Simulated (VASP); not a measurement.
# Dielectric calculation, with input and output: BN

- system: BN (Pnma, 8 atoms in the cell)
- method: Kohn-Sham DFT of a periodic cell, PBE, VASP PAW PBE potentials, recommended, no spin polarisation (VASP 6.6.1)

The structure derives from a Materials Project entry. It belongs to a series of runs on one base structure; here: grid = ENCUT=500 k=5x10x6 EDIFF=1e-08 PREC=Accurate LREAL=False SIGMA=0.01.

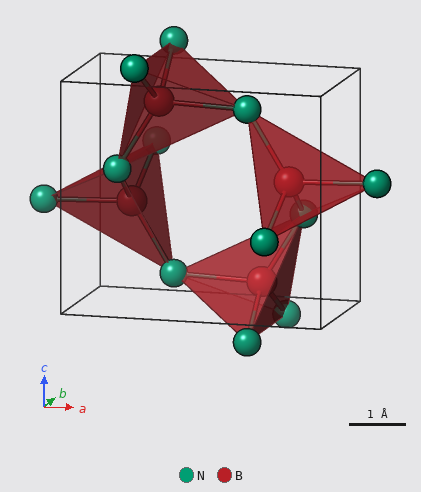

Figure 1. The input geometry (polyhedral view of the cell of the calculation, seen slightly off an axis; polyhedra are completed across the faces of the cell).

### INCAR
```
  PREC = Accurate
  ENCUT = 500
  EDIFF = 1E-8
  ISMEAR = 0
  SIGMA = 0.01
  LREAL = F
  LASPH = T
  NELM = 100
  ALGO = Normal
  ISIF = 2
  LWAVE = F
  LCHARG = F
  GGA = PE
  LEPSILON = T
```

### KPOINTS
```
Automatic mesh
0
Gamma
  5 10 6
```

### POSCAR
```
BN
1.0
    4.8800890000      0.0000000000      0.0000000000
    0.0000000000      2.5914640000      0.0000000000
    0.0000000000      0.0000000000      4.2920490000
N B
4 4
Direct
    0.3211300000      0.7500000000      0.1064860000
    0.6788700000      0.2500000000      0.8935140000
    0.1788700000      0.2500000000      0.6064860000
    0.8211300000      0.7500000000      0.3935140000
    0.3404130000      0.2500000000      0.9070960000
    0.1595870000      0.7500000000      0.4070960000
    0.8404130000      0.2500000000      0.5929040000
    0.6595870000      0.7500000000      0.0929040000
```

Command:
```bash
cat potpaw_PBE.64/N/POTCAR potpaw_PBE.64/B/POTCAR > POTCAR
mpirun -np 1 vasp_std > vasp.out
```

### OSZICAR
```
N       E                     dE             d eps       ncg     rms          rms(c)
DAV:   1     0.139396750416E+03    0.13940E+03   -0.16859E+04  3024   0.142E+03
DAV:   2    -0.651919842109E+02   -0.20459E+03   -0.19440E+03  4370   0.309E+02
DAV:   3    -0.728351233640E+02   -0.76431E+01   -0.76048E+01  3739   0.644E+01
DAV:   4    -0.729219878184E+02   -0.86864E-01   -0.86756E-01  3785   0.725E+00
DAV:   5    -0.729235751180E+02   -0.15873E-02   -0.15868E-02  3679   0.946E-01    0.138E+01
DAV:   6    -0.686509810053E+02    0.42726E+01   -0.13455E+01  3554   0.223E+01    0.638E+00
DAV:   7    -0.683165873043E+02    0.33439E+00   -0.64822E-01  3783   0.572E+00    0.388E+00
DAV:   8    -0.682444557937E+02    0.72132E-01   -0.22711E-01  3630   0.321E+00    0.360E-01
DAV:   9    -0.682428795026E+02    0.15763E-02   -0.11268E-02  3665   0.810E-01    0.189E-01
DAV:  10    -0.682440447676E+02   -0.11653E-02   -0.19237E-03  3736   0.315E-01    0.563E-02
[... 93 further cycles ...]
RMM:   2    -0.494596944314E+00   -0.59400E-02   -0.61654E-03  5191   0.459E-01    0.115E+00
RMM:   3    -0.483161003023E+00    0.11436E-01   -0.18146E-02  5292   0.767E-01    0.672E-01
RMM:   4    -0.500437771452E+00   -0.17277E-01   -0.14633E-02  5327   0.710E-01    0.143E-01
RMM:   5    -0.506529002204E+00   -0.60912E-02   -0.35131E-04  5424   0.129E-01    0.418E-02
RMM:   6    -0.508159807147E+00   -0.16308E-02   -0.74829E-05  5414   0.554E-02    0.610E-03
RMM:   7    -0.508261375690E+00   -0.10157E-03   -0.25321E-06  5496   0.105E-02    0.325E-03
RMM:   8    -0.508365431468E+00   -0.10406E-03   -0.78873E-07  5438   0.606E-03    0.681E-04
RMM:   9    -0.508384276522E+00   -0.18845E-04   -0.69800E-08  5446   0.170E-03    0.189E-04
RMM:  10    -0.508383249608E+00    0.10269E-05   -0.48715E-08  5434   0.593E-04    0.572E-05
RMM:  11    -0.508383536014E+00   -0.28641E-06   -0.46011E-08  4740   0.388E-04    0.972E-06
```

### Parts of OUTCAR
```
PREC = Accurate
   ENCUT = 500
   EDIFF = 1E-8
   ISMEAR = 0
   LREAL = F
   LASPH = T
   NELM = 100
   ISIF = 2
   GGA = PE
   LEPSILON = T

 Found     72 irreducible k-points:

 Following reciprocal coordinates:
            Coordinates               Weight
  0.000000  0.000000  0.000000      1.000000
  0.200000  0.000000  0.000000      2.000000
  0.400000  0.000000  0.000000      2.000000
  0.000000  0.100000  0.000000      2.000000
  0.200000  0.100000  0.000000      4.000000
  0.400000  0.100000  0.000000      4.000000
   k-points           NKPTS =     72   k-points in BZ     NKDIM =     72   number of bands    NBANDS=     21
   number of dos      NEDOS =    301   number of ions     NIONS =      8
   total plane-waves  NPLWV =  23040
   dimension x,y,z NGX =    36 NGY =   20 NGZ =   32
   dimension x,y,z NGXF=    72 NGYF=   40 NGZF=   64
   ions per type =               4   4
   NGX,Y,Z   is equivalent  to a cutoff of  12.26, 12.83, 12.39 a.u.
   NGXF,Y,Z  is equivalent  to a cutoff of  24.53, 25.66, 24.79 a.u.
 SYSTEM =  unknown system
   PREC   = accura    normal or accurate (medium, high low for compatibility)
   ISTART =      0    job   : 0-new  1-cont  2-samecut
   ICHARG =      2    charge: 1-file 2-atom 10-const
   ISPIN  =      1    spin polarized calculation?
   LNONCOLLINEAR =      F non collinear calculations
   LSORBIT =      F    spin-orbit coupling
   LASPH  =      T    aspherical Exc in radial PAW
   ENCUT  =  500.0 eV  36.75 Ry    6.06 a.u.   8.90  4.72  7.83*2*pi/ulx,y,z
   NELM   =    100;   NELMIN=  2; NELMDL= -5     # of ELM steps
   EDIFF  = 0.1E-07   stopping-criterion for ELM
   LREAL  =      F    real-space projection
   EDIFFG = 0.1E-06   stopping-criterion for IOM
   NSW    =      0    number of steps for IOM
   IBRION =     -1    ionic relax: 0-MD 1-quasi-New 2-CG
   NFREE  =      0    steps in history (QN), initial steepest desc. (CG)
   ISIF   =      2    stress and relaxation
   ISYM   =      2    0-nonsym 1-usesym 2-fastsym
   POTIM  = 0.5000    time-step for ionic-motion
   TEBEG  =    0.0;   TEEND  =   0.0 temperature during run
   PSTRESS=    0.0 pullay stress
   NELECT =      32.0000    total number of electrons
   NUPDOWN=      -1.0000    fix difference up-down
   EMIN   =  10.00;   EMAX   =-10.00  energy-range for DOS
   EFERMI =   0.00;   METHOD = LEGACY
   ISMEAR =     0;   SIGMA  =   0.01  broadening in eV -4-tet -1-fermi 0-gaus
   EFERMI_NEDOS =   21; number of points for ismear=-14 and -15
   IALGO  =     38    algorithm
   IMIX   =      4    mixing-type and parameters
     AMIX     =   0.40;   BMIX     =  1.00
     AMIX_MAG =   1.60;   BMIX_MAG =  1.00
  volume/ion in A,a.u.               =       6.78        45.79
  Fermi-wavevector in a.u.,A,eV,Ry     =   1.372711  2.594047 25.637923  1.884334
  Thomas-Fermi vector in A             =   2.498293
   LORBIT       =      0    0 simple, 1 ext, 2 COOP (PROOUT), +10 PAW based schemes
   GGA     = PE    functional components
   LHFCALC =     F    Hartree Fock is set to
   AEXX    =    0.0000 exact exchange contribution
   IVDW    =     0    specifies the selected vdW correction
   LEPSILON=     T    determine dielectric tensor
   LRPA    =     F    only Hartree local field effects (RPA)
 non-spin polarized calculation
 Gauss-broadening in eV      SIGMA  =   0.01
  energy-cutoff  :      500.00
  volume of cell :       54.28
 maximum number of plane-waves:      1396
 NGX is ok and might be reduce to    36
   NGX = 17   NGY =  9   NGZ = 15

--------------------------------------- Ionic step        1  -------------------------------------------

 number of electron      32.0000000 magnetization

 E-fermi :   5.7128     XC(G=0): -11.8072     alpha+bet :-14.5819

 val. band max:        5.6159215704   @ k =   0.0000   0.0000   0.0000
 cond. band min:      11.2823295832   @ k =   0.4000   0.0000   0.3333
 fundamental gap:      5.6664080128
 Fermi energy:         5.7128244309

 k-point     1 :       0.0000    0.0000    0.0000
  band No.  band energies     occupation
      1     -14.0049      2.00000
      2     -11.4291      2.00000
      3     -10.4281      2.00000
      4      -8.6634      2.00000
      5      -3.1908      2.00000
      6      -2.5627      2.00000
      7      -1.6520      2.00000
      8      -1.2266      2.00000
      9       0.5635      2.00000
     10       1.0671      2.00000
     11       2.9944      2.00000
     12       3.1948      2.00000
     13       4.6576      2.00000
     14       5.2825      2.00000
     15       5.4247      2.00000
     16       5.6159      2.00000
     17      12.2041      0.00000
     18      12.8334      0.00000
     19      13.6685      0.00000
     20      13.8889      0.00000
     21      14.5938      0.00000

 k-point     2 :       0.2000    0.0000    0.0000
  band No.  band energies     occupation
      1     -13.8589      2.00000
      2     -11.9768      2.00000
      3      -9.9475      2.00000
      4      -8.7107      2.00000
      5      -3.3172      2.00000
      6      -3.1616      2.00000
      7      -1.0812      2.00000
      8      -0.8458      2.00000
      9       0.6868      2.00000
     10       1.6584      2.00000
     11       2.3067      2.00000
     12       3.8815      2.00000
     13       4.3210      2.00000
     14       4.4101      2.00000
     15       5.4945      2.00000
     16       5.5092      2.00000
     17      11.8533      0.00000
     18      12.5138      0.00000
     19      13.3103      0.00000
     20      14.6130      0.00000
     21      14.6621      0.00000

 k-point     3 :       0.4000    0.0000    0.0000
  band No.  band energies     occupation
      1     -13.4335      2.00000
      2     -12.7726      2.00000
      3      -9.3279      2.00000
      4      -8.9061      2.00000
      5      -3.6297      2.00000
      6      -3.6065      2.00000
      7      -0.3933      2.00000
      8      -0.0380      2.00000
      9       1.0451      2.00000
     10       1.6038      2.00000
     11       2.5860      2.00000
     12       3.0943      2.00000
     13       4.1484      2.00000
     14       4.5825      2.00000
     15       4.8776      2.00000
     16       5.1394      2.00000
     17      11.5425      0.00000
     18      11.8838      0.00000
     19      13.6205      0.00000
     20      14.3513      0.00000
     21      14.8468      0.00000

 k-point     4 :       0.0000    0.1000    0.0000
  band No.  band energies     occupation
      1     -13.8512      2.00000
      2     -11.2960      2.00000
      3     -10.3141      2.00000
      4      -8.6131      2.00000
      5      -3.0845      2.00000
      6      -2.5218      2.00000
      7      -1.5389      2.00000
      8      -1.0901      2.00000
      9      -0.0319      2.00000
     10       0.9320      2.00000
     11       2.3788      2.00000
     12       2.6223      2.00000
     13       4.5454      2.00000
     14       4.8140      2.00000
     15       5.2161      2.00000
     16       5.4981      2.00000
     17      12.5504      0.00000
     18      13.6091      0.00000
     19      13.7364      0.00000
     20      14.1933      0.00000
     21      14.6829      0.00000

 k-point     5 :       0.2000    0.1000    0.0000
  band No.  band energies     occupation
      1     -13.7059      2.00000
      2     -11.8382      2.00000
      3      -9.8435      2.00000
      4      -8.6571      2.00000
      5      -3.2090      2.00000
      6      -3.0564      2.00000
      7      -0.9420      2.00000
      8      -0.8629      2.00000
      9       0.1441      2.00000
     10       1.1921      2.00000
     11       2.0469      2.00000
     12       3.2889      2.00000
     13       4.2911      2.00000
     14       4.3001      2.00000
     15       4.7809      2.00000
     16       5.5001      2.00000
     17      12.0275      0.00000
     18      13.1544      0.00000
     19      13.7495      0.00000
     20      14.6573      0.00000
     21      14.9308      0.00000

 k-point     6 :       0.4000    0.1000    0.0000
  band No.  band energies     occupation
      1     -13.2833      2.00000
      2     -12.6271      2.00000
      3      -9.2433      2.00000
      4      -8.8410      2.00000
      5      -3.5030      2.00000
      6      -3.4863      2.00000
      7      -0.2595      2.00000
      8      -0.1206      2.00000
      9       0.4918      2.00000
     10       0.7539      2.00000
     11       2.7338      2.00000
     12       3.1679      2.00000
     13       3.9391      2.00000
     14       4.0784      2.00000
     15       4.3822      2.00000
     16       4.9035      2.00000
     17      11.7080      0.00000
     18      12.2305      0.00000
     19      13.9969      0.00000
     20      14.4046      0.00000
     21      15.0750      0.00000

 [... further k-points ...]

  FORCE on cell =-STRESS in cart. coord.  units (eV):
  Direction    XX          YY          ZZ          XY          YZ          ZX
  --------------------------------------------------------------------------------------
  -------------------------------------------------------------------------------------
  Total       -0.0948992      0.0383090      0.0216092      0.0000000     -0.0000000      0.0000000
  in kB       -2.8011444      1.1307677      0.6378410      0.0000000     -0.0000000      0.0000000
  external PRESSURE =      -0.3441786 kB  Pullay stress =       0.0000000 kB

 VOLUME and BASIS-vectors are now :
 -----------------------------------------------------------------------------
  energy-cutoff  :      500.00
  volume of cell :       54.28
      direct lattice vectors                 reciprocal lattice vectors
     4.880089000  0.000000000  0.000000000     0.204914296  0.000000000  0.000000000
     0.000000000  2.591464000  0.000000000     0.000000000  0.385882266  0.000000000
     0.000000000  0.000000000  4.292049000     0.000000000  0.000000000  0.232988952

 POSITION                                       TOTAL-FORCE (eV/Angst)
 -----------------------------------------------------------------------------------
      1.56714      1.94360      0.45704         0.008851      0.000000      0.068064
      3.31295      0.64787      3.83501        -0.008851      0.000000     -0.068064
      0.87290      0.64787      2.60307        -0.008851     -0.000000      0.068064
      4.00719      1.94360      1.68898         0.008851      0.000000     -0.068064
      1.66125      0.64787      3.89330        -0.009030      0.000000     -0.000176
      0.77880      1.94360      1.74728         0.009030     -0.000000     -0.000176
      4.10129      0.64787      2.54477        -0.009030      0.000000      0.000176
      3.21884      1.94360      0.39875         0.009030      0.000000      0.000176
 -----------------------------------------------------------------------------------
    total drift:                                0.000000      0.000000     -0.000000

  FREE ENERGIE OF THE ION-ELECTRON SYSTEM (eV)
  ---------------------------------------------------
  free  energy   TOTEN  =       -68.2441587365 eV

  energy  without entropy=      -68.2441587365  energy(sigma->0) =      -68.24415874

 HEAD OF MICROSCOPIC STATIC DIELECTRIC TENSOR (INDEPENDENT PARTICLE, excluding Hartree and local field effects)
 ------------------------------------------------------
           4.734475     0.000000     0.000000
           0.000000     4.398934     0.000000
           0.000000    -0.000000     4.298350
 ------------------------------------------------------

 Free energy of the ion-electron system (eV)
  ---------------------------------------------------
  ---------------------------------------------------
  free energy    TOTEN  =        -0.57021013 eV

  energy without entropy =       -0.57021013

------------------------ aborting loop because EDIFF is reached ----------------------------------------

--------------------------------------- Ionic step        2  -------------------------------------------

------------------------ aborting loop because EDIFF is reached ----------------------------------------

--------------------------------------- Ionic step        3  -------------------------------------------

 Free energy of the ion-electron system (eV)
  ---------------------------------------------------
  ---------------------------------------------------
  free energy    TOTEN  =        -0.50838354 eV

  energy without entropy =       -0.50838354

------------------------ aborting loop because EDIFF is reached ----------------------------------------

 PIEZOELECTRIC TENSOR FIELD DIRECTION 3  (e Angst)
 -----------------------------------------------------------------------------
     0.00009  0.00000  0.00000           (  0.00001  0.00000  0.00000)
     0.00000  0.00003  0.00000           (  0.00000  0.00000  0.00000)
     0.00000  0.00000  0.00100           (  0.00000  0.00000  0.00001)

 PIEZOELECTRIC TENSOR FIELD DIRECTION 3  (C/m^2)
 -----------------------------------------------------------------------------
     0.00003  0.00000  0.00000
     0.00000  0.00001  0.00000
     0.00000  0.00000  0.00029

 MACROSCOPIC STATIC DIELECTRIC TENSOR (including local field effects in DFT)
 ------------------------------------------------------
           4.482296     0.000000     0.000000
           0.000000     4.304564     0.000000
           0.000000    -0.000000     4.152594
 ------------------------------------------------------

 PIEZOELECTRIC TENSOR (including local field effects)  for field in x, y, z        (e  Angst)
          XX          YY          ZZ          XY          YZ          ZX
  --------------------------------------------------------------------------------
  x     0.00000     0.00000     0.00000     0.00000     0.00000     0.00000
  y     0.00000     0.00000     0.00000     0.00000     0.00000     0.00000
  z     0.00000     0.00000     0.00000     0.00000     0.00000     0.00000

 PIEZOELECTRIC TENSOR (including local field effects)  for field in x, y, z        (C/m^2)
          XX          YY          ZZ          XY          YZ          ZX
  --------------------------------------------------------------------------------
  x     0.00000     0.00000     0.00000     0.00000     0.00000     0.00000
  y     0.00000     0.00000     0.00000     0.00000     0.00000     0.00000
  z     0.00000     0.00000     0.00000     0.00000     0.00000     0.00000

 BORN EFFECTIVE CHARGES (including local field effects) (in |e|, cummulative output)
 ---------------------------------------------------------------------------------
 ion    1
    1    -2.06530     0.00000     0.37792
    2     0.00000    -1.97521     0.00000
    3     0.37022     0.00000    -1.87918
 ion    2
    1    -2.06530     0.00000     0.37792
    2     0.00000    -1.97521     0.00000
    3     0.37022     0.00000    -1.87918
 ion    3
    1    -2.06530     0.00000    -0.37792
    2     0.00000    -1.97521     0.00000
    3    -0.37022     0.00000    -1.87918
 ion    4
    1    -2.06530     0.00000    -0.37792
    2     0.00000    -1.97521     0.00000
    3    -0.37022     0.00000    -1.87918
 ion    5
    1     2.06530     0.00000     0.64262
    2     0.00000     1.97521     0.00000
    3     0.41193     0.00000     1.87918
 ion    6
    1     2.06530     0.00000    -0.64262
    2     0.00000     1.97521     0.00000
    3    -0.41193     0.00000     1.87918
 ion    7
    1     2.06530     0.00000    -0.64262
    2     0.00000     1.97521     0.00000
    3    -0.41193     0.00000     1.87918
 ion    8
    1     2.06530     0.00000     0.64262
    2     0.00000     1.97521     0.00000
    3     0.41193     0.00000     1.87918
```

### CONTCAR
```
BN
   1.00000000000000
     4.8800889999999999    0.0000000000000000    0.0000000000000000
     0.0000000000000000    2.5914640000000002    0.0000000000000000
     0.0000000000000000    0.0000000000000000    4.2920489999999996
  N               B
     4     4
Direct
     0.3211299999999966    0.7500000000000000    0.1064859999999967
     0.6788700000000034    0.2500000000000000    0.8935140000000033
     0.1788700000000034    0.2500000000000000    0.6064859999999967
     0.8211299999999966    0.7500000000000000    0.3935140000000033
     0.3404129999999981    0.2500000000000000    0.9070960000000028
     0.1595870000000019    0.7500000000000000    0.4070960000000028
     0.8404129999999981    0.2500000000000000    0.5929039999999972
     0.6595870000000019    0.7500000000000000    0.0929039999999972

  0.00000000E+00  0.00000000E+00  0.00000000E+00
  0.00000000E+00  0.00000000E+00  0.00000000E+00
  0.00000000E+00  0.00000000E+00  0.00000000E+00
  0.00000000E+00  0.00000000E+00  0.00000000E+00
  0.00000000E+00  0.00000000E+00  0.00000000E+00
  0.00000000E+00  0.00000000E+00  0.00000000E+00
  0.00000000E+00  0.00000000E+00  0.00000000E+00
  0.00000000E+00  0.00000000E+00  0.00000000E+00
```

### Summary

```csv
quantity,value
outcome,converged
space group (tolerance 0.01 Å),Pnma (62)
electrons treated,32
Fermi energy of the self-consistent step,5.713 eV
gap on the k-point mesh,5.67 eV
"ε∞ (xx, yy, zz)","4.48, 4.30, 4.15"
hardware,"1 thread of Intel Xeon (Sapphire Rapids), 64 GiB of memory available, shared host"
wall time,4.5 min
peak memory,0.32 GiB
```

### Remarks

Settings chosen away from the usual ones: grid = ENCUT=500 k=5x10x6 EDIFF=1e-08 PREC=Accurate LREAL=False SIGMA=0.01. The settings depart from the standard set-up of this series, which can bear on the numbers.
